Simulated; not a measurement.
**Single-point calculation, with input and output: Cs₂RbScBr₆**

- system: Cs₂RbScBr₆ (Fm-3m, 10 atoms in the cell)
- method: DFT r2SCAN, scalar-relativistic, plane waves, PAW, no spin polarisation

The structure derives from a Materials Project entry.

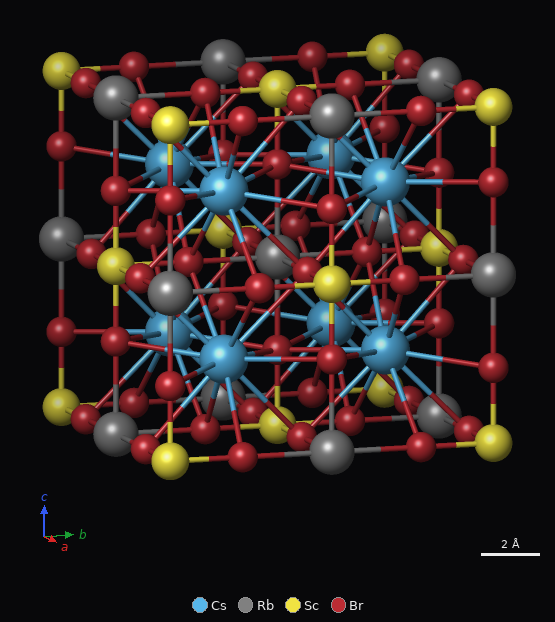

Figure 1. The structure (ball-and-stick view of the cell 4 times as large as that of the calculation, set on its symmetry axes, seen slightly off an axis). An atom can appear more than once, as a periodic image. Near neighbours in the periodic cell (some may lie outside the picture): Cs has 12 Br at 4.22 Å; Rb has 6 Br at 3.28 Å; Sc has 6 Br at 2.66 Å; Br has 4 Cs at 4.22 Å, 1 Rb at 3.28 Å and 1 Sc at 2.66 Å.

Input file
```yaml
crystal:
  lattice:
    - [0.0, 5.948368, 5.948368]
    - [5.948368, 0.0, 5.948368]
    - [5.948368, 5.948368, 0.0]
  atoms:
    - { symbol: Cs, position: [0.75, 0.75, 0.75] }
    - { symbol: Cs, position: [0.25, 0.25, 0.25] }
    - { symbol: Rb, position: [0.5, 0.5, 0.5] }
    - { symbol: Sc, position: [0.0, 0.0, 0.0] }
    - { symbol: Br, position: [0.776027, 0.223973, 0.223973] }
    - { symbol: Br, position: [0.223973, 0.223973, 0.776027] }
    - { symbol: Br, position: [0.223973, 0.776027, 0.776027] }
    - { symbol: Br, position: [0.223973, 0.776027, 0.223973] }
    - { symbol: Br, position: [0.776027, 0.223973, 0.776027] }
    - { symbol: Br, position: [0.776027, 0.776027, 0.223973] }
basis:
  ecutwfc: 500
  fft_grid_basis: typed
kpoints:
  mp_grid: { grid: [4, 4, 4] }
hamiltonian:
  xc: r2scan
  pseudopotentials: { kind: paw }
scf:
  occupations: { method: gaussian, width: 0.05 }
  n_extra_bands: 10
output:
  forces: true
  stress: false
  eigenvalues: true
  bader: false
  write_density: false
  volumetric_format: npy
  band_densities:
    - { e_range: [-2.45, -1.84] }
    - { e_range: [1.84, 2.45] }
    - { e_range: [1.82, 2.1] }
    - { e_range: [-2.69, -1.82] }
    - { e_range: [-3.8, -3.23] }
    - { e_range: [-4.65, -4.27] }
  dos:
    e_range: [-30, 8]
    de: 0.02
    method: { smearing: { sigma: 0.03, scheme: gaussian } }
    projected: { site_lists: { Br: [Br], Cs: [Cs], Rb: [Rb], Sc: [Sc] } }
checkpoint:
  read: start.run
  write: ck
  compress: false
  write_wavefunctions: false
  write_every: 100000
```

Launch command:
```bash
dft run input.yaml --threads 2 --pin off --max-ram 4096MiB --backend cpu --events-out ev --progress --plain --runs-dir out
```

Output
```
scf.n_extra_bands = 10 over 40 filled bands (N_el = 80.0): the run solves 50 bands
Engine: dft, aarch64-unknown-linux-gnu
Pseudopotentials: kind: paw
Pseudopotential: Cs, paw, valence charge 9, recommended cutoff 500 eV (meta_gga), Cs.paw
Pseudopotential: Rb, paw, valence charge 9, recommended cutoff 500 eV (meta_gga), Rb.paw
Pseudopotential: Sc, paw, valence charge 11, recommended cutoff 500 eV (meta_gga), Sc.paw
Pseudopotential: Br, paw, valence charge 7, recommended cutoff 500 eV (meta_gga), Br.paw
Functional definition: r2SCAN
  parameter k0 = 0.174
  parameter k1 = 0.065
  parameter a1 = 4.9479
  exchange = r2scan_x(k0 = k0, k1 = k1, a1 = a1)
  correlation = r2scan_c
Crystal: 10 atoms, lattice volume = 420.943 Å³
Basis set: ecut = 500 eV, 10777 PW (Γ), exchange–correlation on 256×256×256 points (64 copies of the dense FFT grid, shifted against one another)
Bands: 50, of which v1, the nominal top of the filled ones, is band 40 counted from 1 (39 counted from 0)
Symmetry: 48 space group operations
Space group: Fm-3m (ITA 225), of the structure as read, at distance tolerance 7.5e-5 Å
k-points: 8 of 64
Non-local potential: Cs, projectors of the file, l = 0: 3, l = 1: 2, l = 2: 2, l = 3: 2
Non-local potential: Rb, projectors of the file, l = 0: 3, l = 1: 2, l = 2: 2
Non-local potential: Sc, projectors of the file, l = 0: 3, l = 1: 2, l = 2: 3, l = 3: 1
Non-local potential: Br, projectors of the file, l = 0: 2, l = 1: 2, l = 2: 2
PAW form: soft (Blöchl's): semilocal exchange-correlation on the pseudo side does not see the compensation charge
PAW frozen core: Cs, regenerated for the run's functional (the file was generated under x = pbe(κ = 0.804, μ = 0.2195149727645171), c = pbe(β = 0.06672455060314922))
PAW frozen core: Rb, regenerated for the run's functional (the file was generated under x = pbe(κ = 0.804, μ = 0.2195149727645171), c = pbe(β = 0.06672455060314922))
PAW frozen core: Sc, regenerated for the run's functional (the file was generated under x = pbe(κ = 0.804, μ = 0.2195149727645171), c = pbe(β = 0.06672455060314922))
PAW frozen core: Br, regenerated for the run's functional (the file was generated under x = pbe(κ = 0.804, μ = 0.2195149727645171), c = pbe(β = 0.06672455060314922))
PAW one-centre angular grid: Cs, 302 points (default); XC on 160 Gauss nodes
PAW one-centre angular grid: Rb, 302 points (default); XC on 160 Gauss nodes
PAW one-centre angular grid: Sc, 590 points (default); XC on 160 Gauss nodes
PAW one-centre angular grid: Br, 302 points (default); XC on 160 Gauss nodes
Initial density: read from a saved state, or passed on in memory by an earlier SCF of this step, an earlier step, the calling program or the single point that the run made first
Stability of the state it starts from, as read at its close in the unpolarized treatment: not read negative (Ritz values of 1 − χ₀K, real part plus size of imaginary part, from 0.99 to 1.2, by its mixing steps under the symmetry group of the SCF that read it)
Initial wavefunctions: pseudopotential atomic-orbital guess
Functional: x = r2scan, c = r2scan; τ floored in thin density (d = 2e-4 eV/Å³)
iter 1 solved again at ethr=1.95e-7 eV; its pass at ethr=3.10e-3 eV (dr2=1.56e-4 eV) is discarded
SCF iter   1: F=—  HF=-33567.893980 eV  |F-HF|=—  |Δ(HF+E_count)|=         —  Δρ=1.08e-6  dr2=9.75e-9  dr2_τ=7.90e-10  ethr=1.95e-7  ⟨swp⟩=4.1  Hψ=3350  notcnv=0
eigensolver tolerance schedule: the retry pair's looser diagonalisation over-reported the residual by 15990.63 of it (diagonalisation noise at an unbounded share of the residual, at the tolerance the schedule requests for it); recorded, not acted on — ethr = c·dr2/N_el stays at c = 1.0e-1
preconditioner: auto → Resta (q_TF=auto, 2.069 Å⁻¹)  ε∞=2.9  [insulator: Δε(μ)=3.701 eV  Ē_g=10.600 eV  σ=0.050 eV  W_gap=1.00  n_scr=58 (ndim 8)  ℏωp=14.7 eV  f_vac=0.078  D(μ)=0.00/eV (n_scr^D=0)  ε∞_Penn≈2.9]
SCF iter   2: F=—  HF=-33567.894229 eV  |F-HF|=—  |Δ(HF+E_count)|=   2.49e-4  Δρ=6.53e-7  dr2=3.41e-9  dr2_τ=6.92e-10  ethr=1.22e-11  ⟨swp⟩=11.9  Hψ=2195  notcnv=0
SCF iter   3: F=-33567.894229 eV  HF=-33567.894229 eV  |F-HF|=8.08e-10  |Δ(HF+E_count)|=   1.78e-9  Δρ=3.60e-7  dr2=1.21e-9  dr2_τ=1.95e-11  ethr=4.27e-12  ⟨swp⟩=1.8  Hψ=998  notcnv=0
SCF 1 converged in 3 iterations: F = -33567.894229 eV  dr2 = 1.21e-9
  greatest PAW one-centre occupation: 0.998 electrons in one spin orbital (limit 2), on the Sc atom at site 3 (counted from 0), in its partial waves of l = 0
SCF converged after 3 iterations
Free energy (F): -33567.894229 eV
Harris-Foulkes:  -33567.894229 eV  (|F-HF|=8.08e-10)
Internal energy: -33567.894229 eV  (E = F + TS)
E sigma→0 (E₀):  -33567.894229 eV
Fermi energy:    2.958590 eV
--- Per-component energies (eV) ---
  E_band       = -653.196232
  E_kinetic    = 1542.993454
  E_local      = -4224.164911  (includes V_loc(G=0)·N_el)
  E_nonlocal   = 727.920222
  E_hartree    = 1377.431880
  E_xc         = -2058.956857
  E_vxc        = -1262.237353  (∫ρ·V_xc dr)
  E_paw        = -27404.682921  (= ΣΔE_a)
  E_vpaw       = -259.693176  (= ΣTr[D̂ρ^β])
  E_aug_tail   = 0.000003  (compensation charges beyond the density's cutoff)
  E_vtau       = 67.121381  (kinetic-family band-sum trace: ∫τ·v_τ [+ j·A + Jᵃ·Aᵃ] dr)
  E_ewald      = -3527.200275
  E_core_change = -1.234823  (= ΣΔE_core)
  E_smearing   = -0.000000  (= −TS)
  E_closure    = -0.000000  (closes the sum)
  Σ components = -33567.894229   (vs F -33567.894229, Δ=0.00e0)
--- Forces (eV/Å), atoms counted from 1 ---
  atom   1  Cs    -0.00000000     0.00000000    -0.00000000
  atom   2  Cs     0.00000000     0.00000000    -0.00000000
  atom   3  Rb     0.00000000    -0.00000000    -0.00000000
  atom   4  Sc     0.00000000    -0.00000000     0.00000000
  atom   5  Br    -0.04121728     0.00000000    -0.00000000
  atom   6  Br    -0.00000000    -0.00000000    -0.04121728
  atom   7  Br     0.04121728    -0.00000000    -0.00000000
  atom   8  Br     0.00000000    -0.04121728     0.00000000
  atom   9  Br    -0.00000000     0.04121728    -0.00000000
  atom  10  Br     0.00000000    -0.00000000     0.04121728
  max |Σ_I F_I| component: 2.78e-17 eV/Å
--- Band table (eV; the first three rows and the last of 8) ---
  k-point 0: bands = ["-49.7087", "-27.2952", "-27.2952", "-27.2952", "-24.4626", "-19.4813", "-19.4791", "-12.3822", "-12.0846", "-12.0846", "-12.0846", "-12.0094", "-12.0094", "-8.0375", "-8.0375", "-8.0375", "-5.9373", "-5.9373", "-5.9373", "-5.9060", "-5.9060", "-5.9060", "-1.6571", "-0.5623", "-0.5623", "-0.5623", "-0.5033", "-0.5033", "-0.5033", "-0.4775", "-0.4775", "0.5483", "0.5483", "0.5483", "0.8143", "0.8143", "0.8143", "1.1083", "1.1083", "1.1083", "4.8348", "4.8348", "4.8348", "5.9941", "6.1269", "6.1269", "7.2586", "7.2586", "7.7421", "7.7421"]
  k-point 1: bands = ["-49.7087", "-27.2952", "-27.2952", "-27.2952", "-24.4626", "-19.4809", "-19.4793", "-12.3829", "-12.0856", "-12.0742", "-12.0742", "-12.0208", "-12.0208", "-8.0435", "-8.0363", "-8.0363", "-5.9293", "-5.9293", "-5.9196", "-5.9071", "-5.9071", "-5.8990", "-1.5228", "-0.6685", "-0.5571", "-0.5571", "-0.5058", "-0.4632", "-0.4632", "-0.4244", "-0.4244", "0.4528", "0.4528", "0.5635", "0.5928", "0.7585", "0.7585", "1.0214", "1.0214", "1.0530", "4.8674", "4.8935", "4.8935", "6.1691", "6.1691", "6.4637", "7.5497", "7.5497", "7.6774", "8.0116"]
  k-point 2: bands = ["-49.7087", "-27.2952", "-27.2952", "-27.2952", "-24.4626", "-19.4801", "-19.4801", "-12.3837", "-12.0867", "-12.0512", "-12.0512", "-12.0448", "-12.0448", "-8.0494", "-8.0351", "-8.0351", "-5.9158", "-5.9158", "-5.9138", "-5.9138", "-5.8981", "-5.8956", "-1.3421", "-0.8102", "-0.5474", "-0.5474", "-0.4869", "-0.4288", "-0.4288", "-0.3509", "-0.3509", "0.2945", "0.3353", "0.3353", "0.6511", "0.7151", "0.7151", "0.9300", "0.9300", "0.9840", "4.8952", "4.9467", "4.9467", "6.2158", "6.2158", "7.3281", "7.3398", "8.0703", "8.0703", "8.1893"]
  k-point 7: bands = ["-49.7087", "-27.2952", "-27.2952", "-27.2952", "-24.4626", "-19.4801", "-19.4801", "-12.3654", "-12.0877", "-12.0877", "-12.0720", "-12.0314", "-12.0238", "-8.0398", "-8.0356", "-8.0356", "-5.9114", "-5.9084", "-5.9084", "-5.9079", "-5.8963", "-5.8947", "-1.4043", "-0.7594", "-0.5322", "-0.5095", "-0.5095", "-0.4554", "-0.4554", "-0.4201", "-0.2990", "0.4221", "0.4221", "0.4694", "0.5744", "0.5744", "0.6006", "0.7488", "0.9547", "0.9547", "4.9228", "4.9228", "5.0291", "5.8756", "6.1838", "7.9484", "7.9484", "8.1763", "8.2688", "8.4407"]
--- Band densities, each state counted as filled ---
  window                                       electrons  max residual (eV)  cut levels
  e_range: [-2.45, -1.84]                      12.250000             6.7e-7           0
  e_range: [1.84, 2.45]                         6.000000             2.0e-4           0
  e_range: [1.82, 2.1]                          6.000000             2.0e-4           0
  e_range: [-2.69, -1.82]                      18.000000             7.2e-7           0
  e_range: [-3.8, -3.23]                       16.000000             7.2e-7           0
  e_range: [-4.65, -4.27]                       2.000000             7.6e-7           0
```

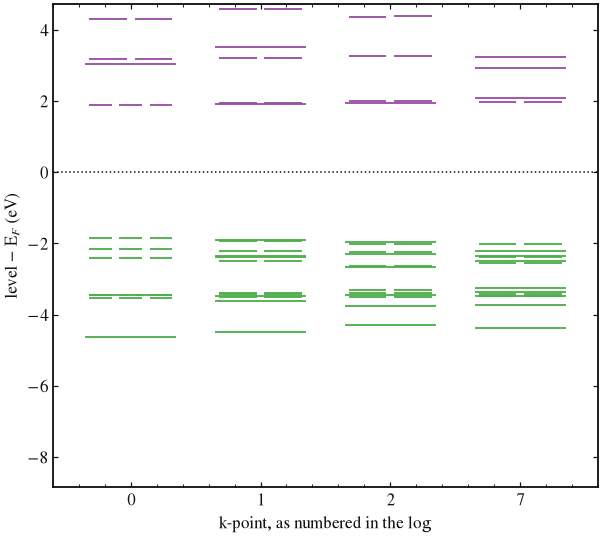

Figure 2. Kohn–Sham levels near the Fermi level (dotted) at the few k-points that the log prints; levels within 0.02 eV of each other stand side by side. Among these points the highest filled and lowest empty levels are 3.73 eV apart; the gap on the full mesh, 3.70 eV, has an edge at a point that isn't printed.

Summary

- outcome: converged
- space group (tolerance 0.01 Å): Fm-3m (225)
- electrons treated: 80
- free energy: −33567.8942 eV
- Fermi energy: 2.959 eV
- gap on the k-point mesh: 3.70 eV
- largest force (length of the vector): 0.041 eV/Å
- hardware: 2 threads of Arm Neoverse N1, 98 GiB of memory available, shared host
- wall time: 29 s (CPU time 55 s)
- peak memory: 1.9 GiB
